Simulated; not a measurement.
# The vacancy V_O (site 1) in Li2TeO3 (C2/m) at charge +1

How does the lattice of Li2TeO3 (C2/m) respond to V_O (site 1) at charge +1, and which states lie at the filling edge? The model is a cell of 48 host atoms with 1 O taken out.

Calculated with an electronic-structure code; plane-wave PAW DFT, PBEsol; relaxation and single points of a defect supercell at fixed charge in a uniform background.

## (1) The structure

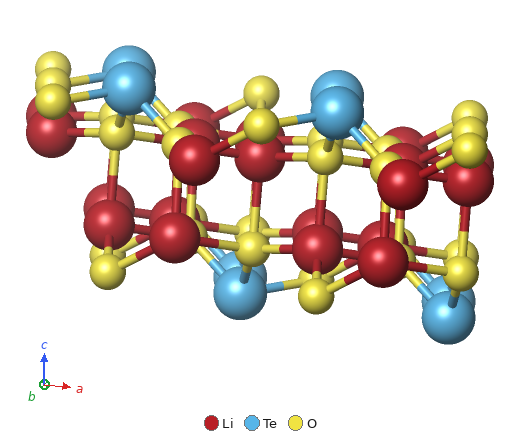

The cell as given, nearly edge on (lithium red, tellurium blue, oxygen yellow). Some periodic images of atoms are drawn too.

The cell holds 47 atoms: 16 Li, 8 Te and 23 O. Its edges and angles: a = 10.792 Å, b = 10.792 Å, c = 12.982 Å, α = 92.3°, β = 92.3°, γ = 123.5°. It derives from Li2TeO3 (space group C2/m). Vacuum lies along c. Nearest the centre at fractional (0.684, 0.684, 0.140): Te41 at 1.86 Å, Li38 at 1.91 Å, Li37 at 1.91 Å, O44 at 2.88 Å, O46 at 2.88 Å, O11 at 3.15 Å, O9 at 3.15 Å, Te5 at 3.30 Å. The cell carries charge +1.

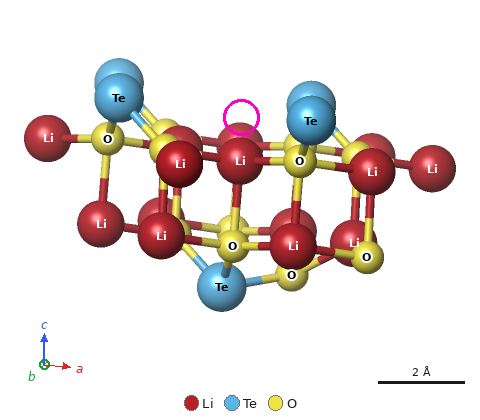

The atoms within 5 Å of the centre. A ring marks the centre wherever it is empty.

As a file:

```xyz
47
Lattice="5.1068 -9.5070 -0.0056 5.1068 9.5070 -0.0056 -1.0817 0.0000 12.9371" Properties=species:S:1:pos:R:3
Li    0.9685   -1.4951    0.9079
Li    0.9685    1.4951    0.9079
Li    3.0566   -1.4951   12.0236
Li    3.0566    1.4951   12.0236
Te    3.5622    0.0000    2.1586
Te    0.4629    0.0000   10.7729
O     2.2937    0.0000   11.1209
O     1.7314    0.0000    1.8107
O     4.1233   -1.4306    1.0863
O    -0.0982   -1.4306   11.8453
O     4.1233    1.4306    1.0863
O    -0.0982    1.4306   11.8453
Li    3.5219    3.2583    0.9051
Li    3.5219    6.2486    0.9051
Li    5.6099    3.2583   12.0208
Li    5.6099    6.2486   12.0208
Te    6.1155    4.7535    2.1558
Te    3.0163    4.7535   10.7701
O     4.8471    4.7535   11.1181
O     4.2848    4.7535    1.8079
O     6.6766    3.3229    1.0835
O     2.4552    3.3229   11.8425
O     6.6766    6.1841    1.0835
O     2.4552    6.1841   11.8425
Li    3.5219   -6.2486    0.9051
Li    3.5219   -3.2583    0.9051
Li    5.6099   -6.2486   12.0208
Li    5.6099   -3.2583   12.0208
Te    6.1155   -4.7535    2.1558
Te    3.0163   -4.7535   10.7701
O     4.8471   -4.7535   11.1181
O     4.2848   -4.7535    1.8079
O     6.6766   -6.1841    1.0835
O     2.4552   -6.1841   11.8425
O     6.6766   -3.3229    1.0835
O     2.4552   -3.3229   11.8425
Li    6.0753   -1.4951    0.9023
Li    6.0753    1.4951    0.9023
Li    8.1633   -1.4951   12.0181
Li    8.1633    1.4951   12.0181
Te    8.6689    0.0000    2.1530
Te    5.5697    0.0000   10.7673
O     7.4004    0.0000   11.1153
O     9.2300   -1.4306    1.0807
O     5.0086   -1.4306   11.8397
O     9.2300    1.4306    1.0807
O     5.0086    1.4306   11.8397
```

Screening for the image-charge correction: ε∞ = principal values (1.60, 2.10, 2.36), ε0 = principal values (1.80, 3.21, 4.27), computed on the host (DFPT, PBEsol, on the LDA cell), and a cell off the functional's own equilibrium shifts the ionic part.

The cell's shortest repeat is 10.2 Å.

The run is spin-polarised, with the moment locked to 1 μB.

## (2) Relaxation, PBEsol

Random displacements of about 0.05 Å break the site symmetry at the start, so that the relaxation can reach a distorted minimum if there is one. Forces are taken at the zone centre alone. The cell holds 1 electron fewer than the neutral one, with a uniform background that keeps it neutral on the whole. The electron count is odd, so at least one spin is unpaired; this run locks the moment at 1 μB.

The input, qp1_M1.relax_smeared/input.yaml:

```yaml
crystal:
  lattice:
    - [2.55337514, -4.75348594, -0.00279077]
    - [2.55337514, 4.75348594, -0.00279077]
    - [-1.08167048, 0.0, 12.9371178]
  atoms:
    - { symbol: Li, position: [0.36180761, 0.04727223, 0.07026597] }
    - { symbol: Li, position: [0.04727223, 0.36180761, 0.07026597] }
    - { symbol: Li, position: [0.95272777, 0.63819239, 0.92973403] }
    - { symbol: Li, position: [0.63819239, 0.95272777, 0.92973403] }
    - { symbol: Te, position: [0.73294871, 0.73294871, 0.16717189] }
    - { symbol: Te, position: [0.26705129, 0.26705129, 0.83282811] }
    - { symbol: O, position: [0.63127908, 0.63127908, 0.85988175] }
    - { symbol: O, position: [0.36872092, 0.36872092, 0.14011825] }
    - { symbol: O, position: [0.97575306, 0.67479885, 0.08431991] }
    - { symbol: O, position: [0.32520115, 0.02424694, 0.91568009] }
    - { symbol: O, position: [0.67479885, 0.97575306, 0.08431991] }
    - { symbol: O, position: [0.02424694, 0.32520115, 0.91568009] }
  supercell: [2, 2, 1]
  defects: [{ vacancy: 43 }]
total_charge: 1
basis:
  ecutwfc: 420
  xc_grid: 2
hamiltonian:
  xc: pbesol
kpoints:
  mp_grid: { grid: [1, 1, 1] }
magnetization:
  spin_polarized: true
  initial_magnetization: 1
  spin_locking: { lock_magnetization: hard }
scf:
  occupations: { method: fermi_dirac, width: 0.01 }
  max_iter: 60
output:
  forces: true
  charged_corrections:
    epsilon: [[2.36, 0.0, -0.04], [0.0, 2.1, 0.0], [-0.04, 0.0, 1.6]]
    static_epsilon: [[4.27, 0.0, -0.11], [0.0, 3.21, 0.0], [-0.11, 0.0, 1.8]]
relax:
  f_tol: 0.01
  max_steps: 80
  random_displacement: { amplitude: 0.05, seed: 7 }
checkpoint:
  write: "../qp1_M1.relax_smeared.run"
  compress: false
  write_wavefunctions: true
  write_every: 100000
```

Started as:

```console
$ dft run input.yaml --threads 4 --pin off --max-ram 7536MiB --backend cpu --events-out ev --progress --plain --runs-dir out
```

Numbers of over 12 decimals in the logs are rounded to 6 here.

The program printed:

```text
[... repeated set-up lines and file paths are left out, and long positions are rounded to six places ...]
Engine: dft, x86_64-unknown-linux-gnu
Pseudopotentials: kind: paw
Pseudopotential: Li, paw, valence charge 3, recommended cutoff 420 eV (normal), Li.paw
Pseudopotential: Te, paw, valence charge 16, recommended cutoff 420 eV (normal), Te.paw
Pseudopotential: O, paw, valence charge 6, recommended cutoff 420 eV (normal), O.paw
Functional definition: PBEsol
  exchange = pbesol_x
  correlation = pbesol_c
Crystal: 47 atoms, lattice volume = 1256.072 Å³
Basis set: ecut = 420 eV, 24525 PW (Γ), exchange–correlation on 150×150×180 points (8 copies of the dense FFT grid, shifted against one another)
Bands: 204, of which v1, the nominal top of the filled ones, is band 157 counted from 1 (156 counted from 0)
Symmetry: 1 space group operations
k-points: 1
Non-local potential: Li, projectors of the file, l = 0: 3, l = 1: 2, l = 2: 1
Non-local potential: Te, projectors of the file, l = 0: 2, l = 1: 2, l = 2: 2, l = 3: 2
Non-local potential: O, projectors of the file, l = 0: 2, l = 1: 2, l = 2: 1
PAW form: soft (Blöchl's): semilocal exchange-correlation on the pseudo side does not see the compensation charge
PAW frozen core: Te, regenerated for the run's functional, and the local potential with it (the file was generated under x = pbe(κ = 0.804, μ = 0.219515), c = pbe(β = 0.066725))
PAW frozen core: O, regenerated for the run's functional, and the local potential with it (the file was generated under x = pbe(κ = 0.804, μ = 0.219515), c = pbe(β = 0.066725))
PAW one-centre angular grid: Li, 110 points (default); XC on 64 Gauss nodes
PAW one-centre angular grid: Te, 590 points (default); XC on 64 Gauss nodes
PAW one-centre angular grid: O, 110 points (default); XC on 64 Gauss nodes
Initial density: superposition of atomic densities (neutral atoms scaled as one to the charged cell's electrons: chi_scale 0, normalization atom)
Starting moments: Σ|m| = 1 μB on 47 of 47 sites
Initial wavefunctions: pseudopotential atomic-orbital guess
Functional: x = pbesol(κ = 0.804, μ = 0.123457), c = pbesol(β = 0.046)
SCF iter   1: F=—  HF=-71444.608099 eV  |F-HF|=—  |Δ(HF+E_count)|=         —  Δρ=5.70e-2 (↑5.56e-2 ↓5.70e-2)  dr2=2.39e2  dr2_m=1.21e-1  M=1.000 μB ∫|m|=1.053 μB  β_m=0.30  ethr=3.10e-3  ⟨swp⟩=7.0  Hψ=1897  notcnv=0  defer=10
preconditioner: auto → Resta (q_TF=auto, 2.164 Å⁻¹)  ε∞=2.2  [insulator: Δε(μ)=2.252 eV  Ē_g=12.036 eV  σ=0.010 eV  W_gap=1.00  n_scr=216 (ndim 8)  ℏωp=13.0 eV  f_vac=0.442  D(μ)=0.00/eV (n_scr^D=0)  ε∞_Penn≈2.2  vacuum switching on, ρ_ref=1.1e-2 e/Å³]
spin=Collinear: Resta preconditioning applied to the charge; magnetization (m = ρ↑ − ρ↓) channel mixes plain (no charge-response kernel on spin).
SCF iter   2: F=—  HF=-71384.196473 eV  |F-HF|=—  |Δ(HF+E_count)|=    6.04e1  Δρ=1.78e-2 (↑1.72e-2 ↓1.78e-2)  dr2=2.89e1  dr2_m=8.21e-2  M=1.000 μB ∫|m|=1.049 μB  β_m=0.36  ethr=3.10e-3  ⟨swp⟩=5.0  Hψ=1018  notcnv=0  defer=78
SCF iter   3: F=—  HF=-71377.168960 eV  |F-HF|=—  |Δ(HF+E_count)|=    7.03e0  Δρ=1.14e-2 (↑1.12e-2 ↓1.14e-2)  dr2=3.40e0  dr2_m=4.53e-2  M=1.000 μB ∫|m|=1.042 μB  β_m=0.55  ethr=3.10e-3  ⟨swp⟩=4.0  Hψ=641  notcnv=0  defer=78
SCF iter   4: F=—  HF=-71376.635622 eV  |F-HF|=—  |Δ(HF+E_count)|=   5.33e-1  Δρ=2.93e-3 (↑2.93e-3 ↓2.83e-3)  dr2=6.24e-1  dr2_m=2.67e-3  M=1.000 μB ∫|m|=1.059 μB  β_m=0.62  ethr=1.09e-3  ⟨swp⟩=4.5  Hψ=567  notcnv=0  defer=78
SCF iter   5: F=—  HF=-71376.649702 eV  |F-HF|=—  |Δ(HF+E_count)|=   1.41e-2  Δρ=2.03e-3 (↑1.83e-3 ↓2.03e-3)  dr2=1.95e-1  dr2_m=9.49e-4  M=1.000 μB ∫|m|=1.062 μB  β_m=0.50  ethr=1.99e-4  ⟨swp⟩=5.0  Hψ=611  notcnv=0  defer=78
SCF iter   6: F=—  HF=-71376.627794 eV  |F-HF|=—  |Δ(HF+E_count)|=   2.19e-2  Δρ=6.75e-4 (↑5.02e-4 ↓6.75e-4)  dr2=2.54e-2  dr2_m=4.57e-4  M=1.000 μB ∫|m|=1.063 μB  β_m=0.62  ethr=6.24e-5  ⟨swp⟩=4.0  Hψ=595  notcnv=0  defer=78
SCF iter   7: F=—  HF=-71376.630879 eV  |F-HF|=—  |Δ(HF+E_count)|=   3.08e-3  Δρ=5.75e-4 (↑3.55e-4 ↓5.75e-4)  dr2=1.61e-2  dr2_m=3.32e-4  M=1.000 μB ∫|m|=1.064 μB  β_m=0.48  ethr=8.10e-6  ⟨swp⟩=7.0  Hψ=584  notcnv=0  defer=78
SCF iter   8: F=—  HF=-71376.629167 eV  |F-HF|=—  |Δ(HF+E_count)|=   1.71e-3  Δρ=2.20e-4 (↑1.04e-4 ↓2.20e-4)  dr2=2.86e-3  dr2_m=8.72e-5  M=1.000 μB ∫|m|=1.065 μB  β_m=0.53  ethr=5.13e-6  ⟨swp⟩=5.0  Hψ=560  notcnv=0  defer=78
SCF iter   9: F=—  HF=-71376.628819 eV  |F-HF|=—  |Δ(HF+E_count)|=   3.48e-4  Δρ=1.04e-4 (↑7.75e-5 ↓1.04e-4)  dr2=5.92e-4  dr2_m=1.35e-5  M=1.000 μB ∫|m|=1.065 μB  β_m=0.59  ethr=9.14e-7  ⟨swp⟩=2.0  Hψ=490  notcnv=0  defer=78
SCF iter  10: F=—  HF=-71376.629153 eV  |F-HF|=—  |Δ(HF+E_count)|=   3.34e-4  Δρ=4.59e-5 (↑3.94e-5 ↓4.59e-5)  dr2=1.02e-4  dr2_m=1.70e-6  M=1.000 μB ∫|m|=1.065 μB  β_m=0.52  ethr=1.89e-7  ⟨swp⟩=4.0  Hψ=654  notcnv=0  defer=78
SCF iter  11: F=—  HF=-71376.629145 eV  |F-HF|=—  |Δ(HF+E_count)|=   7.93e-6  Δρ=1.63e-5 (↑1.55e-5 ↓1.63e-5)  dr2=1.04e-5  dr2_m=2.13e-7  M=1.000 μB ∫|m|=1.066 μB  β_m=0.52  ethr=3.24e-8  ⟨swp⟩=2.0  Hψ=530  notcnv=0  defer=78
SCF iter  12: F=—  HF=-71376.629149 eV  |F-HF|=—  |Δ(HF+E_count)|=   3.97e-6  Δρ=5.77e-6 (↑5.72e-6 ↓5.77e-6)  dr2=1.19e-6  dr2_m=4.42e-8  M=1.000 μB ∫|m|=1.066 μB  β_m=0.49  ethr=7.99e-10  ⟨swp⟩=4.0  Hψ=1167  notcnv=0
SCF iter  13: F=-71376.629150 eV  HF=-71376.629150 eV  |F-HF|=6.32e-8  |Δ(HF+E_count)|=   4.20e-7  Δρ=2.67e-6 (↑2.61e-6 ↓2.67e-6)  dr2=2.02e-7  dr2_m=1.22e-8  M=1.000 μB ∫|m|=1.066 μB  ethr=3.79e-10  ⟨swp⟩=3.0  Hψ=918  notcnv=0
SCF 1 converged in 13 iterations: F = -71376.629150 eV  dr2 = 2.02e-7
  greatest PAW one-centre occupation: 1.000 electrons in one spin orbital (limit 2), on the Li atom at site 12 (counted from 0), in its partial waves of l = 0
relax step   1: F+E_penalty+E_count = -71376.62914985 eV  Δ(F+E_penalty+E_count) = +0.000e0 eV  max|allowed force component| = 3.027e0 eV/Å  Δτ_max = 0.0000 Å  (13 SCF iters, dr2 threshold 2.50e-6 eV, accepted)
[... the SCF cycles and remarks between the steps are left out from here to the last step ...]
relax step   2: F+E_penalty+E_count = -71377.76044965 eV  Δ(F+E_penalty+E_count) = -1.131e0 eV  max|allowed force component| = 9.544e-1 eV/Å  Δτ_max = 0.1723 Å  (8 SCF iters, dr2 threshold 1.00e-4 eV, accepted)
relax step   3: F+E_penalty+E_count = -71377.96903537 eV  Δ(F+E_penalty+E_count) = -2.086e-1 eV  max|allowed force component| = 3.372e-1 eV/Å  Δτ_max = 0.2000 Å  (8 SCF iters, dr2 threshold 5.69e-5 eV, accepted)
relax step   4: F+E_penalty+E_count = -71378.06425417 eV  Δ(F+E_penalty+E_count) = -9.522e-2 eV  max|allowed force component| = 1.393e-1 eV/Å  Δτ_max = 0.1058 Å  (9 SCF iters, dr2 threshold 1.13e-5 eV, accepted)
relax step   5: F+E_penalty+E_count = -71378.07601852 eV  Δ(F+E_penalty+E_count) = -1.176e-2 eV  max|allowed force component| = 2.377e-1 eV/Å  Δτ_max = 0.1567 Å  (9 SCF iters, dr2 threshold 2.42e-6 eV, accepted)
relax step   6: F+E_penalty+E_count = -71378.08454811 eV  Δ(F+E_penalty+E_count) = -8.530e-3 eV  max|allowed force component| = 5.188e-2 eV/Å  Δτ_max = 0.0669 Å  (8 SCF iters, dr2 threshold 9.65e-6 eV, accepted)
relax step   7: F+E_penalty+E_count = -71378.08497403 eV  Δ(F+E_penalty+E_count) = -4.259e-4 eV  max|allowed force component| = 2.762e-2 eV/Å  Δτ_max = 0.0079 Å  (6 SCF iters, dr2 threshold 1.68e-7 eV, accepted)
SCF iter   1: F=—  HF=-71378.084944 eV  |F-HF|=—  |Δ(HF+E_count)|=         —  Δρ=1.36e-4 (↑1.30e-4 ↓1.36e-4)  dr2=5.79e-4  dr2_m=2.85e-5  M=1.000 μB ∫|m|=1.057 μB  β_m=0.30  ethr=3.17e-6  ⟨swp⟩=5.5  Hψ=1033  notcnv=0  defer=80
SCF iter   2: F=—  HF=-71378.084855 eV  |F-HF|=—  |Δ(HF+E_count)|=   8.99e-5  Δρ=9.28e-5 (↑9.03e-5 ↓9.28e-5)  dr2=2.41e-4  dr2_m=1.60e-5  M=1.000 μB ∫|m|=1.057 μB  β_m=0.54  ethr=1.85e-7  ⟨swp⟩=2.0  Hψ=472  notcnv=0  defer=80
SCF iter   3: F=—  HF=-71378.084826 eV  |F-HF|=—  |Δ(HF+E_count)|=   2.81e-5  Δρ=4.10e-5 (↑3.93e-5 ↓4.10e-5)  dr2=6.84e-5  dr2_m=1.90e-6  M=1.000 μB ∫|m|=1.057 μB  β_m=0.48  ethr=7.69e-8  ⟨swp⟩=2.0  Hψ=565  notcnv=0  defer=80
SCF iter   4: F=—  HF=-71378.085093 eV  |F-HF|=—  |Δ(HF+E_count)|=   2.66e-4  Δρ=1.11e-5 (↑1.11e-5 ↓1.07e-5)  dr2=3.14e-6  dr2_m=3.28e-7  M=1.000 μB ∫|m|=1.057 μB  β_m=0.60  ethr=2.18e-8  ⟨swp⟩=2.0  Hψ=507  notcnv=0  defer=80
SCF iter   5: F=—  HF=-71378.085094 eV  |F-HF|=—  |Δ(HF+E_count)|=   1.15e-6  Δρ=7.63e-6 (↑6.38e-6 ↓7.63e-6)  dr2=2.33e-6  dr2_m=6.59e-8  M=1.000 μB ∫|m|=1.057 μB  β_m=0.52  ethr=1.00e-9  ⟨swp⟩=2.0  Hψ=527  notcnv=0  defer=80
SCF iter   6: F=—  HF=-71378.085094 eV  |F-HF|=—  |Δ(HF+E_count)|=   1.29e-7  Δρ=2.00e-6 (↑1.99e-6 ↓2.00e-6)  dr2=1.47e-7  dr2_m=6.60e-9  M=1.000 μB ∫|m|=1.057 μB  β_m=0.52  ethr=7.44e-10  ⟨swp⟩=2.0  Hψ=526  notcnv=0  defer=80
iter 7 did not close the SCF: its close was put off for a magnetic moment that had not settled (scf_convergence_deferred on its scf_iter line)
SCF iter   7: F=-71378.085094 eV  HF=-71378.085094 eV  |F-HF|=3.64e-10  |Δ(HF+E_count)|=   1.22e-8  Δρ=9.26e-7 (↑9.11e-7 ↓9.26e-7)  dr2=2.45e-8  dr2_m=1.71e-9  M=1.000 μB ∫|m|=1.057 μB  β_m=0.55  ethr=3.19e-11  ⟨swp⟩=4.0  Hψ=1131  notcnv=0
SCF iter   8: F=-71378.085094 eV  HF=-71378.085094 eV  |F-HF|=9.75e-10  |Δ(HF+E_count)|=   9.59e-9  Δρ=4.16e-7 (↑4.05e-7 ↓4.16e-7)  dr2=6.03e-9  dr2_m=2.79e-10  M=1.000 μB ∫|m|=1.057 μB  ethr=7.82e-12  ⟨swp⟩=2.0  Hψ=1015  notcnv=0
SCF 8 converged in 8 iterations: F = -71378.085094 eV  dr2 = 6.03e-9
relax step   8: F+E_penalty+E_count = -71378.08509363 eV  Δ(F+E_penalty+E_count) = -1.196e-4 eV  max|allowed force component| = 3.370e-3 eV/Å  Δτ_max = 0.0078 Å  (8 SCF iters, accepted)
NSCF: frozen V_eff on 1 k-points
the band table was solved once a step of the walk had ended and its energy, with any forces and stress, was formed, with the checks that follow a solve (1821 applications of the Hamiltonian). They found nothing against the state; [...]
SCF converged after 8 iterations
Stability checked in part: among states of this total moment the steps that led to this state did not find it unstable. No probe was made; neither looks for a lower state of another moment (fixed_total_moment; see scf.lower_state_search)
Magnetization: 1.0000 μB (157.0000 up, 156.0000 down)
Absolute magnetization: 1.0618 μB (∫|ρ↑−ρ↓|, with the PAW one-centre terms)
Spin contamination: 0.0020 ħ² per cell (⟨S²⟩ above its minimum at these occupations)
Per-site moments (μB) at R_I (Å): [(0.00139152, 0.781463), (0.00139065, 0.781476), (-6.444383627137642e-6, 0.775418), [... 44 left out ...]
Free energy (F): -71378.085094 eV
Harris-Foulkes:  -71378.085094 eV  (|F-HF|=9.75e-10)
Internal energy: -71378.085094 eV  (E = F + TS)
E sigma→0 (E₀):  -71378.085094 eV
Fermi energy:    0.062599 (↑ 1.195725, ↓ -0.167132) eV
--- Per-component energies (eV) ---
  E_band       = -5748.067298
  E_kinetic    = 5836.851019
  E_local      = -81508.853408  (includes V_loc(G=0)·N_el)
  E_nonlocal   = -1873.513571
  E_hartree    = 39532.328529
  E_xc         = -2828.128665
  E_vxc        = -3197.829771  (∫ρ·V_xc dr)
  E_paw        = -40509.660254  (= ΣΔE_a)
  E_vpaw       = -4069.432452  (= ΣTr[D̂ρ^β])
  E_aug_tail   = 0.054710  (compensation charges beyond the density's cutoff)
  E_ewald      = 9969.026403
  E_core_change = 3.810143  (= ΣΔE_core)
  E_smearing   = -0.000000  (= −TS)
  E_closure    = 0.000000  (closes the sum)
  E_deformation_potential = 6.814598  (in the stress; not in F)
  Σ components = -71378.085094   (vs F -71378.085094, Δ=0.00e0)
--- Forces (eV/Å), atoms counted from 1 ---
  atom   1  Li     0.00086914    -0.00044502    -0.00063965
  atom   2  Li     0.00045181     0.00026725    -0.00096843
  [... 2 atoms left out ...]
  atom   5  Te    -0.00119657     0.00080066     0.00142260
  [... 3 atoms left out ...]
  atom   9  O     -0.00012341    -0.00158521    -0.00017603
  [... 1 atom left out ...]
  atom  11  O      0.00105601     0.00091547    -0.00007475
  [... 25 atoms left out ...]
  atom  37  Li     0.00050388    -0.00011839    -0.00031821
  atom  38  Li    -0.00074964     0.00007324    -0.00069572
  [... 2 atoms left out ...]
  atom  41  Te    -0.00167498    -0.00017999     0.00336884
  [... 2 atoms left out ...]
  atom  44  O     -0.00123435    -0.00260138    -0.00160848
  atom  45  O      0.00033881    -0.00062549     0.00161389
  atom  46  O     -0.00054953     0.00321951    -0.00243324
  atom  47  O     -0.00065057     0.00094802     0.00084842
  max |Σ_I F_I| component: 5.69e-5 eV/Å
--- Charged-cell corrections in eV (Makov–Payne, q = +1.000 e, ε = [[4.270, 0.000, -0.110], [0.000, 3.210, 0.000], [-0.110, 0.000, 1.800]]) ---
  F (periodic)     = -71378.085094  (uncorrected; the corrections below are reported, never added to it)
  E_corr1          = +0.548016  (monopole, q²α_M/2ε̄L, of the cell on which ε is isotropic)
  F Makov-Payne    = -71377.537077  (F + E_corr1; no measured alignment; for a localised charge, not one spread in a band: unchecked)
  no potential alignment in this run, which stands beside a crystal: run the host's input off dft write-host-input, and read the two finished runs by dft place-levels (neither reads a slab, a wire or a sheet, whose cell leaves a vacuum)
--- Band table (eV) ---
  k-point 0 ↑: bands = ["-43.2522", "-43.2508", "-42.5746", "-42.5684", [... 196 left out ...] "7.9944", "8.3035", "8.3731", "8.3993"]
  k-point 0 ↓: bands = ["-43.2494", "-43.2481", "-42.5722", "-42.5660", [... 196 left out ...] "8.0289", "8.3218", "8.4049", "8.4099"]
--- Relaxed structure (8 steps of the walk, 8 accepted, 0 SCFs on fresh bases) ---
  F+E_penalty+E_count = -71378.08509363 eV   max|allowed force component| = 3.370e-3 eV/Å
  atoms:
    - { symbol: Li, position: [0.184518, 0.025185, 0.065014] }
    - { symbol: Li, position: [0.025965, 0.183733, 0.065133] }
    [... 2 atoms left out ...]
    - { symbol: Te, position: [0.359422, 0.358556, 0.171624] }
    [... 3 atoms left out ...]
    - { symbol: O, position: [0.488093, 0.337954, 0.090401] }
    [... 1 atom left out ...]
    - { symbol: O, position: [0.338752, 0.487306, 0.090537] }
    [... 25 atoms left out ...]
    - { symbol: Li, position: [0.678276, 0.497962, 0.065509] }
    - { symbol: Li, position: [0.498824, 0.677541, 0.065702] }
    [... 2 atoms left out ...]
    - { symbol: Te, position: [0.869618, 0.868737, 0.161897] }
    [... 2 atoms left out ...]
    - { symbol: O, position: [0.989656, 0.836576, 0.081800] }
    - { symbol: O, position: [0.663840, 0.513370, 0.921998] }
    - { symbol: O, position: [0.837358, 0.988811, 0.081919] }
    - { symbol: O, position: [0.514315, 0.663083, 0.922208] }
```

Run time: 46 s. Hardware: 4 threads of Intel Xeon 6975P-C (Granite Rapids), shared host; peak memory 1.9 GiB; 2.9 min of CPU time.

[end of part 1 of 2]

[Logs are printed without paths, hosts, clocks, repeated set-up lines and the standing remarks that a program may print on its own settings, such as how far it seeks lower states.]

[Hosts, paths, dates, database ids (printed as entryN), source tags and the programs' standing remarks are cut or masked in the printed files.]

[A defect's name tells the site on which it was built; relaxed atoms can leave that site.]

[For some hosts the program warned that the k-mesh of the response run may be too coarse for force constants and the static dielectric constant; such warnings are not shown here.]
